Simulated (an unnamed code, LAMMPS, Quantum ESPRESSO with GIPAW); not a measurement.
# NMR parameters of a model of silicate glass, Si8Ca4O20, part 3 of 3

LAMMPS, the unnamed code and Quantum ESPRESSO with GIPAW; PBE.

So far. Step 3 (Electric field gradients): The largest coupling is 6.8 MHz, on O32 (bridging Si-O-Si).

### 5. Magnetic response

Level of this step: DFT, PBE, plane-wave PAW (pslibrary 1.0.0 recipes), scalar-relativistic, GIPAW shieldings (Quantum ESPRESSO with GIPAW).

Linear response to a magnetic field of long wavelength gives the induced current, and from it the shielding tensor of every atom at once.

nmr.in reads:

```
&inputgipaw
  job = 'nmr'
  prefix = 'x'
  tmp_dir = './tmp/'
  restart_mode = 'from_scratch'
  verbosity = 'low'
  q_gipaw = 0.01
  spline_ps = .true.
  conv_threshold = 1.0d-12
  use_nmr_macroscopic_shape = .false.
  pawproj(1) = .true.
  pawproj(2) = .true.
  pawproj(3) = .true.
/
```

Launch:

```bash
> mpirun -np 4 gipaw.x -in nmr.in > nmr.out
```

What it wrote:

```text
[banner, memory and clock lines left out]
[a note of our patched build left out]

     Parallelizing q-star over 1 images

     IMPORTANT: XC functional enforced from input :
     Exchange-correlation= PBE
                           (   1   4   3   4   0   0   0)
     Any further DFT definition will be discarded
     Please, verify this is what you really want

     Check: negative core charge=   -0.000003
[...]
projs nearly linearly dependent: l=0  n1,n2= 1, 2  s=  0.99170024
[...]
alpha_pv=     76.6309 eV

     spline_ps is .false., expect some extrapolation errors

     q-space interpolation up to    60.00 Rydberg

     GIPAW job: nmr
     NMR macroscopic correction: no
[...]
Computing the magnetic susceptibility     isolve=0    ethr=  0.1000E-11
     Starting from scratch
     k-point #    1 of     4      pool #  1
[...]
End of magnetic susceptibility calculation

     f-sum rule (1st term):
          -184.7296          0.0145          0.0048
             0.0143       -184.7086         -0.0110
             0.0052         -0.0113       -184.6954

     f-sum rule (2nd term):
            -4.5396         -0.0141         -0.0046
            -0.0139         -4.5411          0.0099
            -0.0048          0.0098         -4.5517

     f-sum rule (should be  -189.2843):
          -189.2692          0.0004          0.0001
             0.0004       -189.2497         -0.0010
             0.0004         -0.0014       -189.2471

[... susceptibilities left out ...]
     Contributions to the NMR chemical shifts: -------------------------------

     Macroscopic shape contribution in ppm:                    0.00
             0.0000          0.0000          0.0000
             0.0000          0.0000          0.0000
             0.0000          0.0000          0.0000

     Core contribution in ppm:

     Atom  1  Si  pos: (  0.531345  0.714714  0.041845)  core sigma:         837.79
     Atom  2  Si  pos: (  0.519552  0.781700  0.445657)  core sigma:         837.79
     Atom  3  Si  pos: (  0.291031  0.277290  0.314131)  core sigma:         837.79
     Atom  4  Si  pos: (  0.916855  0.771104  0.948668)  core sigma:         837.79
     Atom  5  Si  pos: (  0.804443  0.508102  0.479802)  core sigma:         837.79
     Atom  6  Si  pos: (  0.431291  0.325762  0.908349)  core sigma:         837.79
     Atom  7  Si  pos: (  0.569019  0.209101  0.571024)  core sigma:         837.79
     Atom  8  Si  pos: (  0.990891  0.438046  0.154275)  core sigma:         837.79
     Atom  9  Ca  pos: (  0.171260  0.032113  0.067034)  core sigma:        1265.05
     Atom 10  Ca  pos: (  0.223086  0.626807  0.740769)  core sigma:        1265.05
     Atom 11  Ca  pos: ( -0.020440  0.287845  0.745259)  core sigma:        1265.05
     Atom 12  Ca  pos: (  0.062418  0.831986  0.440787)  core sigma:        1265.05
     Atom 13  O   pos: (  0.521352  0.508408  0.001061)  core sigma:         271.07
     Atom 14  O   pos: (  0.428320  0.320052  0.464930)  core sigma:         271.07
     Atom 15  O   pos: (  0.751936  0.311270  0.545424)  core sigma:         271.07
     Atom 16  O   pos: (  0.549867  0.213579  0.777735)  core sigma:         271.07
     Atom 17  O   pos: (  0.330378  0.753260  0.511906)  core sigma:         271.07
[...]
Atom 32  O   pos: (  0.584722  0.016091  0.502956)  core sigma:         271.07

     Bare contribution in ppm:

     Atom  1  Si  pos: (  0.531345  0.714714  0.041845)  bare sigma:         -26.41
[...]
Atom  2  Si  pos: (  0.519552  0.781700  0.445657)  bare sigma:         -25.90
[...]
Atom  3  Si  pos: (  0.291031  0.277290  0.314131)  bare sigma:         -26.78
[...]
Atom  4  Si  pos: (  0.916855  0.771104  0.948668)  bare sigma:         -27.29
[...]
Atom  5  Si  pos: (  0.804443  0.508102  0.479802)  bare sigma:         -26.84
[...]
Atom  8  Si  pos: (  0.990891  0.438046  0.154275)  Total sigma:         409.97
[...]
Si      8    anisotropy:     62.98    eta:    0.5967
[...]
Atom  9  Ca  pos: (  0.171260  0.032113  0.067034)  Total sigma:        1017.87
[...]
Ca      9    anisotropy:     79.85    eta:    0.7818
[...]
Atom 10  Ca  pos: (  0.223086  0.626807  0.740769)  Total sigma:        1031.24
[...]
Ca     10    anisotropy:     79.98    eta:    0.7311
[...]
Atom 11  Ca  pos: ( -0.020440  0.287845  0.745259)  Total sigma:        1078.27
[...]
Ca     11    anisotropy:    141.59    eta:    0.4882
[...]
Atom 12  Ca  pos: (  0.062418  0.831986  0.440787)  Total sigma:        1099.39
[...]
Ca     12    anisotropy:     92.30    eta:    0.8433
[...]
Atom 13  O   pos: (  0.521352  0.508408  0.001061)  Total sigma:         196.62
[...]
O      13    anisotropy:     81.97    eta:    0.1283
[...]
Atom 14  O   pos: (  0.428320  0.320052  0.464930)  Total sigma:         192.74
[...]
O      14    anisotropy:     65.49    eta:    0.2784
[...]
Atom 15  O   pos: (  0.751936  0.311270  0.545424)  Total sigma:         175.51
[...]
O      15    anisotropy:     45.27    eta:    0.0722
[...]
Atom 16  O   pos: (  0.549867  0.213579  0.777735)  Total sigma:         188.90
[...]
O      16    anisotropy:     65.27    eta:    0.2099
[...]
Atom 17  O   pos: (  0.330378  0.753260  0.511906)  Total sigma:         111.36
[...]
O      17    anisotropy:    -94.90    eta:    0.7062
[...]
Atom 18  O   pos: (  0.654375  0.641887  0.523984)  Total sigma:         199.14
[...]
O      18    anisotropy:     75.26    eta:    0.1434
[...]
Atom 19  O   pos: (  0.977493  0.551315  0.577998)  Total sigma:         119.70
[...]
O      19    anisotropy:     42.93    eta:    0.8013
[...]
Atom 20  O   pos: (  0.714713  0.772818  0.915058)  Total sigma:         205.84
[...]
O      20    anisotropy:     79.15    eta:    0.0495
[...]
Atom 21  O   pos: (  0.833538  0.494959  0.276439)  Total sigma:         183.67
[...]
O      21    anisotropy:     53.25    eta:    0.1409
[...]
Atom 22  O   pos: (  0.172150  0.441397  0.258296)  Total sigma:         178.55
[...]
O      22    anisotropy:     45.45    eta:    0.4448
[...]
Atom 23  O   pos: (  0.373912  0.794134  0.909486)  Total sigma:         103.70
[...]
O      23    anisotropy:    -61.42    eta:    0.5855
[...]
Atom 24  O   pos: (  0.176712  0.117489  0.362156)  Total sigma:         113.38
[...]
O      24    anisotropy:    100.94    eta:    0.5405
[...]
Atom 25  O   pos: (  0.252862  0.346125  0.812274)  Total sigma:          99.52
[...]
O      25    anisotropy:    -85.50    eta:    0.5038
[...]
Atom 26  O   pos: (  0.987257  0.567178  0.943540)  Total sigma:         163.55
[...]
O      26    anisotropy:     23.35    eta:    0.3006
[...]
Atom 27  O   pos: (  0.967112  0.257256  0.067647)  Total sigma:          80.05
[...]
O      27    anisotropy:     86.87    eta:    0.9182
[...]
Atom 28  O   pos: (  0.977335  0.839305  0.179060)  Total sigma:          77.52
[...]
O      28    anisotropy:     86.89    eta:    0.4921
[...]
Atom 29  O   pos: (  0.398178  0.227582  0.136069)  Total sigma:         171.29
[...]
O      29    anisotropy:     25.63    eta:    0.4276
[...]
Atom 30  O   pos: (  1.020444  0.870596  0.797106)  Total sigma:         137.52
[...]
O      30    anisotropy:    -47.67    eta:    0.4262
[...]
Atom 31  O   pos: (  0.532691  0.760145  0.242266)  Total sigma:         205.75
[...]
O      31    anisotropy:     90.07    eta:    0.0881
[...]
Atom 32  O   pos: (  0.584722  0.016091  0.502956)  Total sigma:         209.07
[...]
O      32    anisotropy:     93.98    eta:    0.1426
[...]
```

Hardware: 4 MPI ranks of Arm Neoverse V1, shared host.

This build of gipaw.x prints that it isn't audited and that its numbers are no references by themselves.

The f-sum rule, a check on cutoff and mesh, is missed by at most 0.037 electrons on its diagonal, or 0.001 an atom.

### 6. Sites, surroundings and shifts

A spectrum shows classes of sites and no single atoms, so each atom is labelled by its neighbours.

Reference lines, from the same functional and files: 29Si: δ = (307.6 − σ) / 1.246, zero at TMS, fitted to 11 measured sites in Al2Si2O5(OH)4, Al2SiO5, BaSiO3, Li2Si2O5, LiAlSi2O6, Mg3Si4O10(OH)2, Na2Si2O5, SiO2 and SrLi2SiO4 and others, with a scatter of 1.4 ppm (standard error over the points kept). Those crystals were relaxed in atoms and cell by the unnamed code on the PAW set used for this model (soft_1). The σ that goes into the line is σ_iso plus the shape term of a spherical sample, 7.5 ppm here. No line is used for 43Ca: fewer than four measured compounds were at hand. The silicon line rests on four-coordinate oxides alone.

The shieldings hold no macroscopic shape term. Neighbours count within bond cut-offs, each next neighbour once, also across a shared edge; Qn counts bridges to any network cation, and angles are those at anions between two network cations; modifiers count anions within a fixed reach (Li 2.6, Na and Ca 3.0, Sr 3.2, Ba 3.4, K 3.45 Å to O), and bonds to H stay out of an anion's mean; (×n) marks like atoms. Qn is a tetrahedron with n bridging anions; a number in brackets is a coordination number. C_Q is for 17O and 43Ca.

```tsv
atom	surroundings	further	mean bond (Å)	bridge angle (°)	σ_iso (ppm)	span (ppm)	δ_iso (ppm)	C_Q (MHz)	η_Q
Si1	Q3	next 3 Si	1.631	157	432.3	84.1	-106.1	-	-
Si2	Q3	next 3 Si	1.640	157	435.2	80.1	-108.4	-	-
Si3	Q3	next 3 Si	1.652	130	413.7	83.0	-91.2	-	-
Si4	Q2	next 2 Si	1.651	134	410.6	75.6	-88.7	-	-
Si5	Q3	next 3 Si	1.642	138	418.8	78.1	-95.3	-	-
Si6	Q3	next 3 Si	1.641	140	422.0	39.0	-97.8	-	-
Si7	Q4	next 4 Si	1.647	139	425.2	36.8	-100.4	-	-
Si8	Q3	next 3 Si	1.649	128	410.0	75.5	-88.2	-	-
Ca9	Ca[6]	-	2.354	-	1018	101	-	-4.98	0.69
Ca10	Ca[6]	-	2.366	-	1031	99	-	3.69	0.81
Ca11	Ca[5]	-	2.378	-	1078	165	-	6.05	0.94
Ca12	Ca[5]	-	2.442	-	1099	118	-	-4.64	0.48
O13	bridging Si-O-Si	-	1.648	155	196.6	85.5	-	-6.37	0.08
O14	bridging Si-O-Si	-	1.649	135	192.7	71.6	-	-6.24	0.27
O15	bridging Si-O-Si	near 1 Ca	1.683	134	175.5	46.4	-	-5.44	0.58
O16	bridging Si-O-Si	-	1.650	133	188.9	69.8	-	-6.05	0.34
O17	non-bridging Si-O	near 2 Ca	1.603	-	111.4	117.2	-	-3.97	0.20
O18	bridging Si-O-Si	-	1.644	145	199.1	78.9	-	-6.31	0.17
O19	non-bridging Si-O	near 3 Ca	1.612	-	119.7	54.4	-	-3.19	1.00
O20	bridging Si-O-Si	-	1.628	142	205.8	80.5	-	-5.96	0.25
O21	bridging Si-O-Si	-	1.635	135	183.7	55.8	-	-5.58	0.25
O22	bridging Si-O-Si	-	1.670	124	178.6	52.2	-	-5.89	0.40
O23	non-bridging Si-O	near 2 Ca	1.598	-	103.7	73.4	-	-3.03	0.11
O24	non-bridging Si-O	near 2 Ca	1.602	-	113.4	119.1	-	-3.22	0.77
O25	non-bridging Si-O	near 2 Ca	1.613	-	99.5	99.9	-	-3.39	0.74
O26	bridging Si-O-Si	near 2 Ca	1.695	126	163.5	25.7	-	-4.86	0.45
O27	non-bridging Si-O	near 2 Ca	1.598	-	80.0	113.5	-	-3.21	0.25
O28	non-bridging Si-O	near 2 Ca	1.620	-	77.5	101.1	-	-3.50	0.35
O29	bridging Si-O-Si	near 1 Ca	1.680	132	171.3	29.3	-	-5.76	0.19
O30	non-bridging Si-O	near 3 Ca	1.653	-	137.5	54.4	-	-3.65	0.27
O31	bridging Si-O-Si	-	1.625	172	205.8	92.7	-	-6.71	0.10
O32	bridging Si-O-Si	-	1.651	153	209.1	98.5	-	-6.76	0.21
```

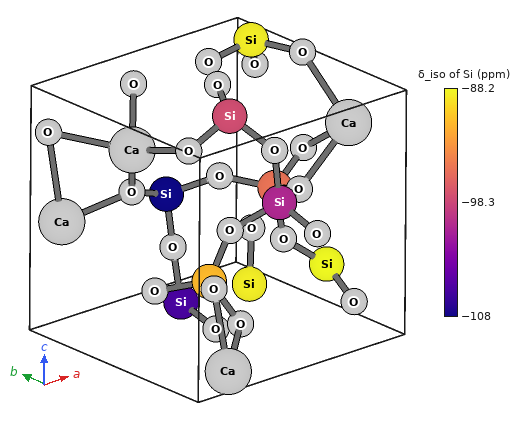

The Si atoms coloured by δ_iso. Some periodic images of atoms are drawn too.

Gathered by surroundings (P_Q = |C_Q| (1 + η²/3)^½):

```tsv
nucleus	surroundings	atoms	scale	mean (ppm)	range (ppm)	mean P_Q (MHz)
29Si	Q2	1	δ_iso	-88.7	-	-
29Si	Q3	6	δ_iso	-97.8	-108.4 to -88.2	-
29Si	Q4	1	δ_iso	-100.4	-	-
17O	non-bridging Si-O	8	σ_iso	105.3	77.5 to 137.5	3.55
17O	bridging Si-O-Si	12	σ_iso	189.2	163.5 to 209.1	6.08
43Ca	Ca[6]	2	σ_iso	1025	1018 to 1031	4.72
43Ca	Ca[5]	2	σ_iso	1089	1078 to 1099	5.84
```

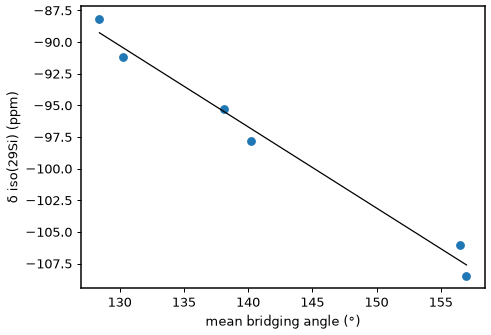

δ_iso of the Q3 sites against their mean bridging angle, with a straight-line fit.

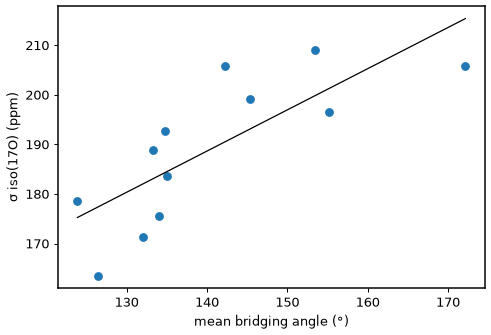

σ_iso of the bridging Si-O-Si sites against their mean bridging angle, with a straight-line fit.

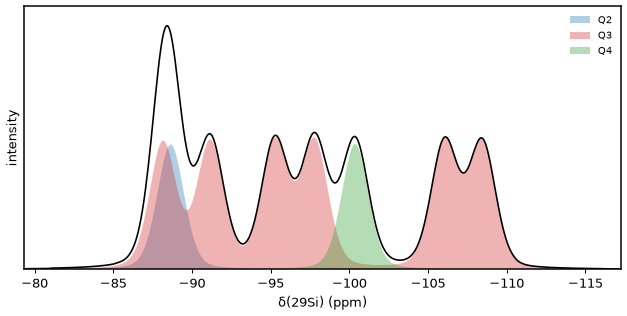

Simulated spectrum: 29Si MAS at 20 kHz, 11.7 T (99.0 MHz), lines broadened by 2 ppm; rigid lattice, with dipolar and J couplings left out. Well-separated maxima, weaker and overlapping ones left out (ppm: height): -88.4: 1.00, -91.1: 0.56, -95.3: 0.55, -97.8: 0.56, -100.3: 0.55, -106.1: 0.54, -108.4: 0.54.

### 7. Result

One setting is changed on the same model to see how far the values hang on it.

Mean and r.m.s. change of σ_iso (ppm) by element against the run above.

```tsv
run	Si mean	Si r.m.s.	O mean	O r.m.s.	Ca mean	Ca r.m.s.
one k-point, (¼, ¼, ¼)	+0.7	1.6	-0.7	3.7	+1.8	2.5
```

### 8. Beside measured glasses

The compositions differ from the model's, so these are comparisons of like units and no test of the model as a whole.

```tsv
nucleus	unit	quantity	model, mean	atoms	measured	in	source
29Si	Q2	δ_iso	-88.7 ppm	1	-83 ppm	CaO–SiO2−(P2O5) glasses	“Local structures of mesoporous bioactive glasses and their surface alterations in vitro: inferences from solid-state nuclear magnetic resonance” (2012; pmc:3270387), quoting earlier work
29Si	Q3	δ_iso	-97.8 ppm	6	-90 ppm	CaO–SiO2−(P2O5) glasses	“Local structures of mesoporous bioactive glasses and their surface alterations in vitro: inferences from solid-state nuclear magnetic resonance” (2012; pmc:3270387), quoting earlier work
29Si	Q4	δ_iso	-100.4 ppm	1	-102.9 ppm	70 SiO2–8 MgO–10 CaO–12 Na2O	“Vibrational disorder and densification-induced homogenization of local elasticity in silicate glasses” (2021; pmc:8712522)
```

### 9. Outcome

```json
{
 "non-bridging anions per network cation": "1.00",
 "29Si in Q2": "1 atom, mean δ_iso -88.7 ppm",
 "29Si in Q3": "6 atoms, mean δ_iso -97.8 ppm",
 "29Si in Q4": "1 atom, mean δ_iso -100.4 ppm",
 "17O, non-bridging Si-O": "8 atoms, mean σ_iso 105.3 ppm, mean P_Q 3.55 MHz",
 "17O, bridging Si-O-Si": "12 atoms, mean σ_iso 189.2 ppm, mean P_Q 6.08 MHz",
 "43Ca, Ca with 6 neighbours": "2 atoms, mean σ_iso 1025 ppm, mean P_Q 4.72 MHz",
 "43Ca, Ca with 5 neighbours": "2 atoms, mean σ_iso 1089 ppm, mean P_Q 5.84 MHz"
}
```

The 32 atoms fall into 7 classes of surroundings; 29Si covers δ_iso -108.4 to -88.2 ppm over Q2, Q3 and Q4. The mean 29Si shift doesn't fall clearly at every step from Q2 to Q4 here (-9.2 and -2.6 ppm per bridge), as the usual order would have it; the classes hold few atoms. Non-bridging oxygens have smaller couplings than bridging ones (mean P_Q 3.6 against 6.1 MHz), as their bonds to the modifiers are more ionic. Over the 6 sites of class Q3, δ_iso falls with the mean bridging angle, by 0.64 ppm for each degree (correlation -0.99; few points, so a rough guide). Over the 12 sites of class bridging Si-O-Si, σ_iso rises with the mean bridging angle, by 0.83 ppm for each degree (correlation +0.78). The cell grew by 5.0 % in volume. With one k-point, (¼, ¼, ¼) the shieldings of O move most, by 3.7 ppm r.m.s. Of the shifts compared, 29Si in Q3 lies farthest from the measured value, by 7.8 ppm, and 29Si in Q4 nearest, by 2.5 ppm. The shares of structural units belong to this one small cell, cooled at 10 K/ps, and are not those of a real glass; strain and the lack of motion tend to raise C_Q of tetrahedral and modifier sites. In tests on four oxide crystals this set-up gave field gradients 4 to 9 % above those of a second PAW code at oxygen, and 6 % below at Al in corundum. Semilocal functionals place the empty d states of Ca too low, which deshields neighbouring O and F too much. The k mesh (2×2×2, shifted) is coarse and was not converged for this cell.

[Banner, clock, file and message-heading lines were taken out of the pw.x and gipaw.x logs.]

[Logs are printed without paths, hosts, clocks, repeated set-up lines and the standing remarks that a program may print on its own settings, such as how far it seeks lower states.]

[Hosts, paths, dates, database ids (printed as entryN), source tags and the programs' standing remarks are cut or masked in the printed files.]

[Where a shifted k mesh is named, it is that of the shielding runs; field gradients and relaxations by the unnamed code can have run on the unshifted mesh.]

[This study's Quantum ESPRESSO runs used a patched development version (8.0dev).]
